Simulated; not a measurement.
# O_i (6-fold void) in LiLaO2 (P2_1/c), charge 0

Aim: the structure, spin and electronic states of O_i (6-fold void) in LiLaO2 (P2_1/c) with charge 0. The model is a cell of 64 host atoms with 1 O put in.

Calculated with an electronic-structure code; plane-wave PAW DFT, PBEsol; relaxation and single points of a defect supercell.

**1. The structure**

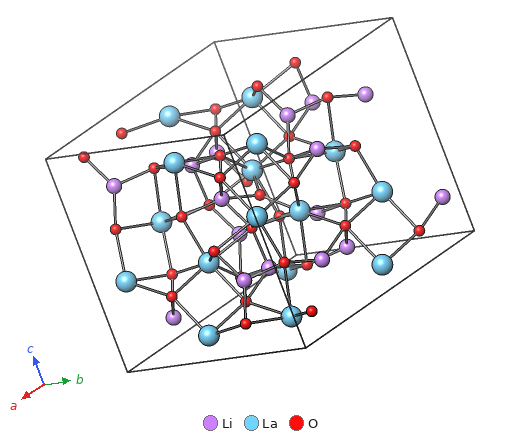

The cell as given, from a free direction (lithium purple, lanthanum blue, oxygen red).

The cell holds 65 atoms: 16 Li, 16 La and 33 O. Cell: a = 10.981 Å, b = 9.563 Å, c = 10.981 Å, α = 111.2°, β = 111.8°, γ = 111.1°. It derives from LiLaO2 (space group P2_1/c). Nearest the centre at fractional (0.441, 0.634, 0.553): O65 at 0.00 Å, La17 at 2.03 Å, O61 at 2.05 Å, La30 at 2.05 Å, O52 at 2.07 Å, Li12 at 2.08 Å, O46 at 2.11 Å, Li1 at 2.44 Å.

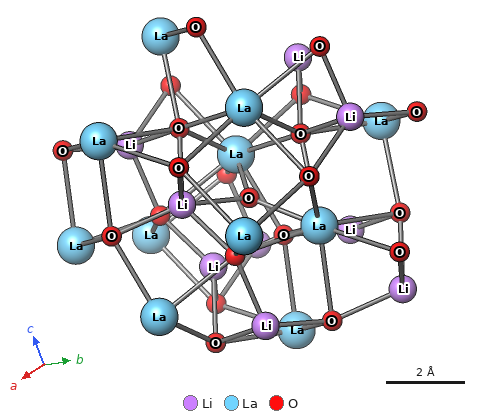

The atoms within 5 Å of the centre.

Known beforehand: the electronic dielectric constant, (4.50, 4.58, 4.51), and the static one, principal values (19.87, 20.07, 24.42), from a response run on this crystal (DFPT, PBEsol) at that run's own cell.

The cell's shortest repeat is 9.6 Å.

**2. Relaxing the atoms, PBEsol**

Each atom starts 0.05 Å or so off its site in a random direction. Forces are taken at one point at (¼, ¼, ¼).

Input file q0.relax/input.yaml:

```yaml
crystal:
  lattice:
    - [-7.10172383, 6.15869257, 5.67639954]
    - [4.55785073, -6.15869257, 5.72242795]
    - [7.10172383, 6.15869257, -5.67639954]
  atoms:
    - { symbol: Li, position: [0.33570452, 0.3238903, 0.34722589] }
    - { symbol: Li, position: [0.33570452, 0.8238903, 0.84722589] }
    - { symbol: Li, position: [0.83570452, 0.3238903, 0.84722589] }
    - { symbol: Li, position: [0.83570452, 0.8238903, 0.34722589] }
    - { symbol: Li, position: [0.02333559, 0.4261097, 0.26181421] }
    - { symbol: Li, position: [0.02333559, 0.9261097, 0.76181421] }
    - { symbol: Li, position: [0.52333559, 0.4261097, 0.76181421] }
    - { symbol: Li, position: [0.52333559, 0.9261097, 0.26181421] }
    - { symbol: Li, position: [0.16429548, 0.1761097, 0.65277411] }
    - { symbol: Li, position: [0.16429548, 0.6761097, 0.15277411] }
    - { symbol: Li, position: [0.66429548, 0.1761097, 0.15277411] }
    - { symbol: Li, position: [0.66429548, 0.6761097, 0.65277411] }
    - { symbol: Li, position: [0.47666441, 0.0738903, 0.73818579] }
    - { symbol: Li, position: [0.47666441, 0.5738903, 0.23818579] }
    - { symbol: Li, position: [0.97666441, 0.0738903, 0.23818579] }
    - { symbol: Li, position: [0.97666441, 0.5738903, 0.73818579] }
    - { symbol: La, position: [0.31346854, 0.49787746, 0.61403179] }
    - { symbol: La, position: [0.31346854, 0.99787746, 0.11403179] }
    - { symbol: La, position: [0.81346854, 0.49787746, 0.11403179] }
    - { symbol: La, position: [0.81346854, 0.99787746, 0.61403179] }
    - { symbol: La, position: [0.11615433, 0.25212254, 0.06559107] }
    - { symbol: La, position: [0.11615433, 0.75212254, 0.56559107] }
    - { symbol: La, position: [0.61615433, 0.25212254, 0.56559107] }
    - { symbol: La, position: [0.61615433, 0.75212254, 0.06559107] }
    - { symbol: La, position: [0.18653146, 0.00212254, 0.38596821] }
    - { symbol: La, position: [0.18653146, 0.50212254, 0.88596821] }
    - { symbol: La, position: [0.68653146, 0.00212254, 0.88596821] }
    - { symbol: La, position: [0.68653146, 0.50212254, 0.38596821] }
    - { symbol: La, position: [0.38384567, 0.24787746, 0.93440893] }
    - { symbol: La, position: [0.38384567, 0.74787746, 0.43440893] }
    - { symbol: La, position: [0.88384567, 0.24787746, 0.43440893] }
    - { symbol: La, position: [0.88384567, 0.74787746, 0.93440893] }
    - { symbol: O, position: [0.12729314, 0.05250471, 0.16469353] }
    - { symbol: O, position: [0.12729314, 0.55250471, 0.66469353] }
    - { symbol: O, position: [0.62729314, 0.05250471, 0.66469353] }
    - { symbol: O, position: [0.62729314, 0.55250471, 0.16469353] }
    - { symbol: O, position: [0.11218881, 0.19749529, 0.82478842] }
    - { symbol: O, position: [0.11218881, 0.69749529, 0.32478842] }
    - { symbol: O, position: [0.61218881, 0.19749529, 0.32478842] }
    - { symbol: O, position: [0.61218881, 0.69749529, 0.82478842] }
    - { symbol: O, position: [0.37270686, 0.44749529, 0.83530647] }
    - { symbol: O, position: [0.37270686, 0.94749529, 0.33530647] }
    - { symbol: O, position: [0.87270686, 0.44749529, 0.33530647] }
    - { symbol: O, position: [0.87270686, 0.94749529, 0.83530647] }
    - { symbol: O, position: [0.38781119, 0.30250471, 0.17521158] }
    - { symbol: O, position: [0.38781119, 0.80250471, 0.67521158] }
    - { symbol: O, position: [0.88781119, 0.30250471, 0.67521158] }
    - { symbol: O, position: [0.88781119, 0.80250471, 0.17521158] }
    - { symbol: O, position: [0.08328271, 0.18499896, 0.47130777] }
    - { symbol: O, position: [0.08328271, 0.68499896, 0.97130777] }
    - { symbol: O, position: [0.58328271, 0.18499896, 0.97130777] }
    - { symbol: O, position: [0.58328271, 0.68499896, 0.47130777] }
    - { symbol: O, position: [0.28630881, 0.06500104, 0.64828375] }
    - { symbol: O, position: [0.28630881, 0.56500104, 0.14828375] }
    - { symbol: O, position: [0.78630881, 0.06500104, 0.14828375] }
    - { symbol: O, position: [0.78630881, 0.56500104, 0.64828375] }
    - { symbol: O, position: [0.41671729, 0.31500104, 0.52869223] }
    - { symbol: O, position: [0.41671729, 0.81500104, 0.02869223] }
    - { symbol: O, position: [0.91671729, 0.31500104, 0.02869223] }
    - { symbol: O, position: [0.91671729, 0.81500104, 0.52869223] }
    - { symbol: O, position: [0.21369119, 0.43499896, 0.35171625] }
    - { symbol: O, position: [0.21369119, 0.93499896, 0.85171625] }
    - { symbol: O, position: [0.71369119, 0.43499896, 0.85171625] }
    - { symbol: O, position: [0.71369119, 0.93499896, 0.35171625] }
  supercell: [1, 1, 1]
  defects:
    - { interstitial: { symbol: O, position: [0.441262, 0.633824, 0.55312] } }
basis:
  ecutwfc: 420
  xc_grid: 2
hamiltonian:
  xc: pbesol
kpoints:
  mp_grid: { grid: [1, 1, 1], shift: [0.25, 0.25, 0.25] }
scf:
  occupations: { method: fixed }
  max_iter: 80
output:
  forces: true
  charged_corrections:
    epsilon: [4.5, 4.58, 4.51]
    static_epsilon: [[20.94, 0.0, 1.74], [0.0, 19.87, 0.0], [1.74, 0.0, 23.55]]
relax:
  f_tol: 0.02
  max_steps: 80
  random_displacement: { amplitude: 0.05, seed: 6307 }
checkpoint:
  write: "../q0.relax.run"
  compress: false
  write_wavefunctions: true
  write_every: 100000
```

Launch:

```console
$ dft run input.yaml --threads 4 --pin off --max-ram 7536MiB --backend cpu --events-out ev --progress --plain --runs-dir out
```

Numbers of over 12 decimals in the logs are rounded to 6 here.

Output:

```text
[... repeated set-up lines and file paths are left out, and long positions are rounded to six places ...]
Engine: dft, aarch64-unknown-linux-gnu
Pseudopotentials: kind: paw
Pseudopotential: Li, paw, valence charge 3, recommended cutoff 420 eV (normal), Li.paw
Pseudopotential: La, paw, valence charge 11, recommended cutoff 420 eV (normal), La.paw
Pseudopotential: O, paw, valence charge 6, recommended cutoff 420 eV (normal), O.paw
Functional definition: PBEsol
  exchange = pbesol_x
  correlation = pbesol_c
Crystal: 65 atoms, lattice volume = 819.245 Å³
Basis set: ecut = 420 eV, 16015 PW (Γ), exchange–correlation on 150×128×150 points (8 copies of the dense FFT grid, shifted against one another)
Bands: 276, of which v1, the nominal top of the filled ones, is band 211 counted from 1 (210 counted from 0)
Symmetry: 1 space group operations
k-points: 1
Non-local potential: Li, projectors of the file, l = 0: 3, l = 1: 2, l = 2: 1
Non-local potential: La, projectors of the file, l = 0: 3, l = 1: 2, l = 2: 2, l = 3: 3
Non-local potential: O, projectors of the file, l = 0: 2, l = 1: 2, l = 2: 1
PAW form: soft (Blöchl's): semilocal exchange-correlation on the pseudo side does not see the compensation charge
PAW frozen core: La, regenerated for the run's functional, and the local potential with it (the file was generated under x = pbe(κ = 0.804, μ = 0.219515), c = pbe(β = 0.066725))
PAW frozen core: O, regenerated for the run's functional, and the local potential with it (the file was generated under x = pbe(κ = 0.804, μ = 0.219515), c = pbe(β = 0.066725))
PAW one-centre angular grid: Li, 110 points (default); XC on 64 Gauss nodes
PAW one-centre angular grid: La, 590 points (default); XC on 64 Gauss nodes
PAW one-centre angular grid: O, 110 points (default); XC on 64 Gauss nodes
Initial density: superposition of atomic densities (neutral atoms: chi_scale 0, normalization atom), corrected by the library's trained network
Initial wavefunctions: pseudopotential atomic-orbital guess
Functional: x = pbesol(κ = 0.804, μ = 0.123457), c = pbesol(β = 0.046)
SCF iter   1: F=—  HF=-120430.852604 eV  |F-HF|=—  |Δ(HF+E_count)|=         —  Δρ=2.40e-2  dr2=4.95e0  ethr=1.77e-3  ⟨swp⟩=4.0  Hψ=825  notcnv=0  defer=62
preconditioner: auto → Resta (q_TF=auto, 2.443 Å⁻¹)  ε∞=5.2  [insulator: Δε(μ)=0.176 eV  Ē_g=12.033 eV  n_scr=206 (ndim 8)  ℏωp=24.5 eV  f_vac=0.000  ε∞_Penn≈5.2]
SCF iter   2: F=—  HF=-120430.414123 eV  |F-HF|=—  |Δ(HF+E_count)|=   4.38e-1  Δρ=2.91e-2  dr2=5.88e0  ethr=1.17e-3  ⟨swp⟩=3.0  Hψ=474  notcnv=0  defer=61
SCF iter   3: F=—  HF=-120430.286845 eV  |F-HF|=—  |Δ(HF+E_count)|=   1.27e-1  Δρ=1.95e-2  dr2=2.80e0  ethr=1.17e-3  ⟨swp⟩=3.0  Hψ=467  notcnv=0  defer=63
SCF iter   4: F=—  HF=-120430.035203 eV  |F-HF|=—  |Δ(HF+E_count)|=   2.52e-1  Δρ=1.43e-2  dr2=1.46e0  ethr=6.64e-4  ⟨swp⟩=2.0  Hψ=220  notcnv=0  defer=61
SCF iter   5: F=—  HF=-120429.915996 eV  |F-HF|=—  |Δ(HF+E_count)|=   1.19e-1  Δρ=1.13e-2  dr2=7.17e-1  ethr=3.46e-4  ⟨swp⟩=2.0  Hψ=221  notcnv=0  defer=63
SCF iter   6: F=—  HF=-120430.156591 eV  |F-HF|=—  |Δ(HF+E_count)|=   2.41e-1  Δρ=2.52e-2  dr2=4.34e0  ethr=1.70e-4  ⟨swp⟩=3.0  Hψ=320  notcnv=0  defer=63  recentre
SCF iter   7: F=—  HF=-120429.904947 eV  |F-HF|=—  |Δ(HF+E_count)|=   2.52e-1  Δρ=1.11e-2  dr2=5.24e-1  ethr=1.70e-4  ⟨swp⟩=3.0  Hψ=385  notcnv=0  defer=63
SCF iter   8: F=—  HF=-120429.897277 eV  |F-HF|=—  |Δ(HF+E_count)|=   7.67e-3  Δρ=5.03e-3  dr2=1.73e-1  ethr=1.24e-4  ⟨swp⟩=2.0  Hψ=219  notcnv=0  defer=59
SCF iter   9: F=—  HF=-120429.902253 eV  |F-HF|=—  |Δ(HF+E_count)|=   4.98e-3  Δρ=1.42e-2  dr2=8.82e-1  ethr=4.10e-5  ⟨swp⟩=3.0  Hψ=399  notcnv=0  defer=63  recentre
SCF iter  10: F=—  HF=-120429.920592 eV  |F-HF|=—  |Δ(HF+E_count)|=   1.83e-2  Δρ=1.35e-2  dr2=9.45e-1  ethr=4.10e-5  ⟨swp⟩=2.0  Hψ=221  notcnv=0  defer=63
SCF iter  11: F=—  HF=-120429.912491 eV  |F-HF|=—  |Δ(HF+E_count)|=   8.10e-3  Δρ=1.25e-2  dr2=8.65e-1  ethr=4.10e-5  ⟨swp⟩=1.0  Hψ=218  notcnv=0  defer=59
SCF iter  12: F=—  HF=-120429.890981 eV  |F-HF|=—  |Δ(HF+E_count)|=   2.15e-2  Δρ=4.34e-3  dr2=7.07e-2  ethr=4.10e-5  ⟨swp⟩=2.0  Hψ=219  notcnv=0  defer=62
SCF iter  13: F=—  HF=-120429.890123 eV  |F-HF|=—  |Δ(HF+E_count)|=   8.58e-4  Δρ=3.67e-3  dr2=8.21e-2  ethr=1.68e-5  ⟨swp⟩=1.0  Hψ=218  notcnv=0  defer=59
SCF iter  14: F=—  HF=-120429.889999 eV  |F-HF|=—  |Δ(HF+E_count)|=   1.24e-4  Δρ=3.12e-3  dr2=5.48e-2  ethr=1.68e-5  ⟨swp⟩=1.0  Hψ=218  notcnv=0  defer=59
SCF iter  15: F=—  HF=-120429.890780 eV  |F-HF|=—  |Δ(HF+E_count)|=   7.81e-4  Δρ=5.90e-3  dr2=2.13e-1  ethr=1.30e-5  ⟨swp⟩=1.0  Hψ=218  notcnv=0  defer=59  recentre
SCF iter  16: F=—  HF=-120429.889659 eV  |F-HF|=—  |Δ(HF+E_count)|=   1.12e-3  Δρ=1.55e-3  dr2=1.45e-2  ethr=1.30e-5  ⟨swp⟩=1.0  Hψ=218  notcnv=0  defer=58
SCF iter  17: F=—  HF=-120429.889578 eV  |F-HF|=—  |Δ(HF+E_count)|=   8.06e-5  Δρ=7.24e-4  dr2=3.08e-3  ethr=3.43e-6  ⟨swp⟩=1.0  Hψ=218  notcnv=0  defer=58
SCF iter  18: F=—  HF=-120429.889599 eV  |F-HF|=—  |Δ(HF+E_count)|=   2.11e-5  Δρ=1.56e-4  dr2=1.49e-4  ethr=7.29e-7  ⟨swp⟩=2.0  Hψ=281  notcnv=0  defer=59
SCF iter  19: F=—  HF=-120429.889599 eV  |F-HF|=—  |Δ(HF+E_count)|=   7.32e-8  Δρ=2.06e-4  dr2=2.56e-4  ethr=3.52e-8  ⟨swp⟩=2.0  Hψ=221  notcnv=0  defer=59
SCF iter  20: F=—  HF=-120429.889598 eV  |F-HF|=—  |Δ(HF+E_count)|=   1.51e-6  Δρ=5.59e-5  dr2=1.87e-5  ethr=3.52e-8  ⟨swp⟩=1.0  Hψ=218  notcnv=0  defer=59
SCF iter  21: F=-120429.889597 eV  HF=-120429.889598 eV  |F-HF|=6.96e-7  |Δ(HF+E_count)|=   1.22e-7  Δρ=1.19e-5  dr2=8.33e-7  ethr=2.37e-9  ⟨swp⟩=3.0  Hψ=670  notcnv=0
SCF 1 converged in 21 iterations: F = -120429.889597 eV  dr2 = 8.33e-7
  greatest PAW one-centre occupation: 1.000 electrons in one spin orbital (limit 2), on the Li atom at site 11 (counted from 0), in its partial waves of l = 0
relax step   1: F+E_penalty+E_count = -120429.88959698 eV  Δ(F+E_penalty+E_count) = +0.000e0 eV  max|allowed force component| = 3.939e0 eV/Å  Δτ_max = 0.0000 Å  (21 SCF iters, dr2 threshold 1.00e-5 eV, accepted)
[... the SCF cycles and remarks between the steps are left out from here to the last step ...]
relax step   2: F+E_penalty+E_count = -120431.13535314 eV  Δ(F+E_penalty+E_count) = -1.246e0 eV  max|allowed force component| = 2.422e0 eV/Å  Δτ_max = 0.1964 Å  (16 SCF iters, dr2 threshold 1.00e-4 eV, accepted)
relax step   3: F+E_penalty+E_count = -120432.42349208 eV  Δ(F+E_penalty+E_count) = -1.288e0 eV  max|allowed force component| = 2.412e0 eV/Å  Δτ_max = 0.1075 Å  (12 SCF iters, dr2 threshold 1.00e-4 eV, accepted)
relax step   4: F+E_penalty+E_count = -120433.04153028 eV  Δ(F+E_penalty+E_count) = -6.180e-1 eV  max|allowed force component| = 2.018e0 eV/Å  Δτ_max = 0.2000 Å  (8 SCF iters, dr2 threshold 1.00e-4 eV, accepted)
relax step   5: F+E_penalty+E_count = -120433.68162896 eV  Δ(F+E_penalty+E_count) = -6.401e-1 eV  max|allowed force component| = 1.714e0 eV/Å  Δτ_max = 0.1949 Å  (7 SCF iters, dr2 threshold 1.00e-4 eV, accepted)
relax step   6: F+E_penalty+E_count = -120434.20859736 eV  Δ(F+E_penalty+E_count) = -5.270e-1 eV  max|allowed force component| = 7.757e-1 eV/Å  Δτ_max = 0.1950 Å  (7 SCF iters, dr2 threshold 1.00e-4 eV, accepted)
relax step   7: F+E_penalty+E_count = -120434.31040698 eV  Δ(F+E_penalty+E_count) = -1.018e-1 eV  max|allowed force component| = 4.048e-1 eV/Å  Δτ_max = 0.0601 Å  (5 SCF iters, dr2 threshold 1.00e-4 eV, accepted)
relax step   8: F+E_penalty+E_count = -120434.37846494 eV  Δ(F+E_penalty+E_count) = -6.806e-2 eV  max|allowed force component| = 4.065e-1 eV/Å  Δτ_max = 0.2000 Å  (7 SCF iters, dr2 threshold 3.36e-5 eV, accepted)
relax step   9: F+E_penalty+E_count = -120434.42039109 eV  Δ(F+E_penalty+E_count) = -4.193e-2 eV  max|allowed force component| = 1.698e-1 eV/Å  Δτ_max = 0.0547 Å  (5 SCF iters, dr2 threshold 4.50e-5 eV, accepted)
relax step  10: F+E_penalty+E_count = -120434.46730180 eV  Δ(F+E_penalty+E_count) = -4.691e-2 eV  max|allowed force component| = 2.351e-1 eV/Å  Δτ_max = 0.0957 Å  (8 SCF iters, dr2 threshold 5.03e-6 eV, accepted)
relax step  11: F+E_penalty+E_count = -120434.54143294 eV  Δ(F+E_penalty+E_count) = -7.413e-2 eV  max|allowed force component| = 5.273e-1 eV/Å  Δτ_max = 0.1958 Å  (7 SCF iters, dr2 threshold 9.65e-6 eV, accepted)
relax step  12: F+E_penalty+E_count = -120434.60566601 eV  Δ(F+E_penalty+E_count) = -6.423e-2 eV  max|allowed force component| = 7.175e-1 eV/Å  Δτ_max = 0.1949 Å  (6 SCF iters, dr2 threshold 1.00e-4 eV, accepted)
relax step  13: F+E_penalty+E_count = -120434.76492426 eV  Δ(F+E_penalty+E_count) = -1.593e-1 eV  max|allowed force component| = 3.738e-1 eV/Å  Δτ_max = 0.2000 Å  (6 SCF iters, dr2 threshold 1.00e-4 eV, accepted)
relax step  14: F+E_penalty+E_count = -120434.76866948 eV  Δ(F+E_penalty+E_count) = -3.745e-3 eV  max|allowed force component| = 3.257e-1 eV/Å  Δτ_max = 0.2000 Å  (7 SCF iters, dr2 threshold 3.79e-5 eV, accepted)
relax step  15: F+E_penalty+E_count = -120434.80840017 eV  Δ(F+E_penalty+E_count) = -3.973e-2 eV  max|allowed force component| = 2.467e-1 eV/Å  Δτ_max = 0.2000 Å  (7 SCF iters, dr2 threshold 2.88e-5 eV, accepted)
relax step  16: F+E_penalty+E_count = -120434.82107484 eV  Δ(F+E_penalty+E_count) = -1.267e-2 eV  max|allowed force component| = 1.227e-1 eV/Å  Δτ_max = 0.1230 Å  (6 SCF iters, dr2 threshold 3.49e-5 eV, accepted)
relax step  17: F+E_penalty+E_count = -120434.83235327 eV  Δ(F+E_penalty+E_count) = -1.128e-2 eV  max|allowed force component| = 2.861e-2 eV/Å  Δτ_max = 0.0531 Å  (6 SCF iters, dr2 threshold 3.73e-6 eV, accepted)
SCF iter   1: F=—  HF=-120434.833215 eV  |F-HF|=—  |Δ(HF+E_count)|=         —  Δρ=4.37e-4  dr2=8.63e-4  ethr=1.76e-6  ⟨swp⟩=5.0  Hψ=526  notcnv=0  defer=63
SCF iter   2: F=—  HF=-120434.833121 eV  |F-HF|=—  |Δ(HF+E_count)|=   9.36e-5  Δρ=2.28e-4  dr2=2.42e-4  ethr=2.04e-7  ⟨swp⟩=2.0  Hψ=431  notcnv=0  defer=63
SCF iter   3: F=—  HF=-120434.833096 eV  |F-HF|=—  |Δ(HF+E_count)|=   2.48e-5  Δρ=1.15e-4  dr2=9.99e-5  ethr=5.73e-8  ⟨swp⟩=2.0  Hψ=398  notcnv=0  defer=57
SCF iter   4: F=—  HF=-120434.833146 eV  |F-HF|=—  |Δ(HF+E_count)|=   4.95e-5  Δρ=2.01e-5  dr2=3.30e-6  ethr=2.37e-8  ⟨swp⟩=2.0  Hψ=373  notcnv=0  defer=57
SCF iter   5: F=—  HF=-120434.833146 eV  |F-HF|=—  |Δ(HF+E_count)|=   3.07e-8  Δρ=5.40e-6  dr2=2.26e-7  ethr=7.82e-10  ⟨swp⟩=2.0  Hψ=429  notcnv=0  defer=57
SCF iter   6: F=—  HF=-120434.833146 eV  |F-HF|=—  |Δ(HF+E_count)|=   6.40e-8  Δρ=4.98e-6  dr2=1.74e-7  ethr=2.37e-11  ⟨swp⟩=4.0  Hψ=912  notcnv=0
SCF iter   7: F=-120434.833146 eV  HF=-120434.833146 eV  |F-HF|=6.26e-10  |Δ(HF+E_count)|=   3.01e-8  Δρ=8.43e-7  dr2=4.98e-9  ethr=2.37e-11  ⟨swp⟩=2.0  Hψ=776  notcnv=0
SCF 18 converged in 7 iterations: F = -120434.833146 eV  dr2 = 4.98e-9
relax step  18: F+E_penalty+E_count = -120434.83314602 eV  Δ(F+E_penalty+E_count) = -7.927e-4 eV  max|allowed force component| = 1.327e-2 eV/Å  Δτ_max = 0.0093 Å  (7 SCF iters, accepted)
NSCF: frozen V_eff on 1 k-points
the band table was solved once a step of the walk had ended and its energy, with any forces and stress, was formed, with the checks that follow a solve (1431 applications of the Hamiltonian). They found nothing against the state; [...]
SCF converged after 7 iterations
Free energy (F): -120434.833146 eV
Harris-Foulkes:  -120434.833146 eV  (|F-HF|=6.26e-10)
Internal energy: -120434.833146 eV  (E = F + TS)
E sigma→0 (E₀):  -120434.833146 eV
Fermi energy:    8.683095 eV
--- Per-component energies (eV) ---
  E_band       = -1231.056477
  E_kinetic    = 9251.086762
  E_local      = -16307.709353  (includes V_loc(G=0)·N_el)
  E_nonlocal   = 2634.674025
  E_hartree    = 5664.384807
  E_xc         = -4834.272826
  E_vxc        = -5722.991903  (∫ρ·V_xc dr)
  E_paw        = -90608.089599  (= ΣΔE_a)
  E_vpaw       = -2414.965965  (= ΣTr[D̂ρ^β])
  E_aug_tail   = 0.079867  (compensation charges beyond the density's cutoff)
  E_ewald      = -26238.863480
  E_core_change = 3.876652  (= ΣΔE_core)
  E_smearing   = -0.000000  (= −TS)
  E_closure    = 0.000000  (closes the sum)
  Σ components = -120434.833146   (vs F -120434.833146, Δ=0.00e0)
--- Forces (eV/Å), atoms counted from 1 ---
  atom   1  Li    -0.00093218    -0.00325982    -0.00345628
  atom   2  Li     0.00146388     0.00012621     0.00008895
  [... 9 atoms left out ...]
  atom  12  Li     0.00130939    -0.00288604    -0.00180110
  [... 4 atoms left out ...]
  atom  17  La    -0.00374399    -0.00086401     0.00776070
  [... 12 atoms left out ...]
  atom  30  La     0.00235595     0.00413519     0.00116189
  [... 9 atoms left out ...]
  atom  40  O      0.00221520     0.00112430    -0.00125813
  [... 5 atoms left out ...]
  atom  46  O     -0.00150334    -0.00120412    -0.00183674
  [... 5 atoms left out ...]
  atom  52  O      0.00075388     0.00163254    -0.00751324
  [... 4 atoms left out ...]
  atom  57  O     -0.00162742    -0.00091592    -0.00054709
  [... 3 atoms left out ...]
  atom  61  O      0.00193634    -0.00013558    -0.00163197
  [... 3 atoms left out ...]
  atom  65  O      0.00257805     0.00514034     0.00721627
  max |Σ_I F_I| component: 2.04e-5 eV/Å
--- Band table (eV) ---
  k-point 0: bands = ["-33.9076", "-33.8824", "-33.8758", "-33.8618", [... 268 left out ...] "14.1543", "14.1630", "14.1703", "14.1780"]
--- Relaxed structure (18 steps of the walk, 18 accepted, 0 SCFs on fresh bases) ---
  F+E_penalty+E_count = -120434.83314602 eV   max|allowed force component| = 1.327e-2 eV/Å
  atoms:
    - { symbol: Li, position: [0.343020, 0.337057, 0.354936] }
    - { symbol: Li, position: [0.338496, 0.831475, 0.850819] }
    [... 9 atoms left out ...]
    - { symbol: Li, position: [0.677348, 0.678292, 0.681082] }
    [... 4 atoms left out ...]
    - { symbol: La, position: [0.318399, 0.504102, 0.616786] }
    [... 12 atoms left out ...]
    - { symbol: La, position: [0.374890, 0.746511, 0.431788] }
    [... 9 atoms left out ...]
    - { symbol: O, position: [0.619251, 0.702488, 0.835936] }
    [... 5 atoms left out ...]
    - { symbol: O, position: [0.384880, 0.804567, 0.675228] }
    [... 5 atoms left out ...]
    - { symbol: O, position: [0.582866, 0.703732, 0.432022] }
    [... 4 atoms left out ...]
    - { symbol: O, position: [0.416745, 0.314400, 0.534573] }
    [... 3 atoms left out ...]
    - { symbol: O, position: [0.185119, 0.410053, 0.341335] }
    [... 3 atoms left out ...]
    - { symbol: O, position: [0.519588, 0.603100, 0.491792] }
```

The job ended after 3.5 min (4 threads of Arm Neoverse V1, shared host; peak memory 1.6 GiB).

(Continued in part 2 of 2.)

[Logs are printed without paths, hosts, clocks, repeated set-up lines and the standing remarks that a program may print on its own settings, such as how far it seeks lower states.]

[Hosts, paths, dates, database ids (printed as entryN), source tags and the programs' standing remarks are cut or masked in the printed files.]

[A defect's name tells the site on which it was built; relaxed atoms can leave that site.]

[For some hosts the program warned that the k-mesh of the response run may be too coarse for force constants and the static dielectric constant; such warnings are not shown here.]
